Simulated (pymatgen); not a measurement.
# Sr₃Hf₂O₇ with part of its Hf replaced by Ce

Sr₃Hf₂O₇, tetragonal, space group I4/mmm (No. 139), a = 4.132 Å and c = 21.033 Å (computed by DFT). Kinematic patterns for neutrons of 1.494 Å, with 50 % of the Hf atoms replaced at random by Ce. Each pattern is scaled to its strongest line.

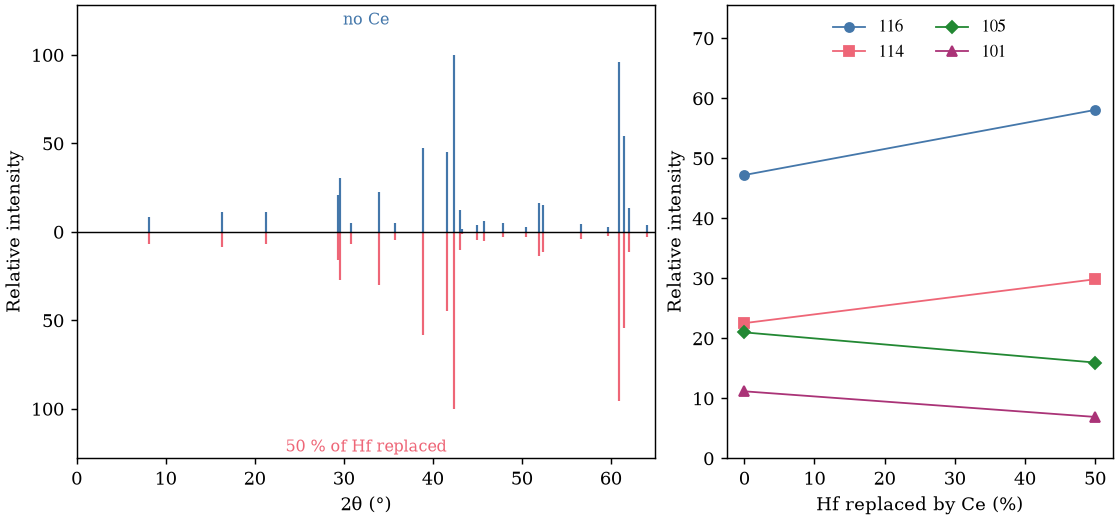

(116) at 38.88° changes most, from 47 % of the strongest line to 58 %. The cell was kept fixed, so the lines stay where they are; in a real solid solution the lattice constants would change too and shift them. Whether Sr₃Hf₂O₇ takes this structure at room conditions isn't tested here.

Wall times of the underlying runs (pymatgen, neutron powder pattern, Sr3Hf2O7): 2 runs, 1.8 to 2.4 s each, on 1 thread of Intel Xeon 6975P-C (Granite Rapids), shared host.
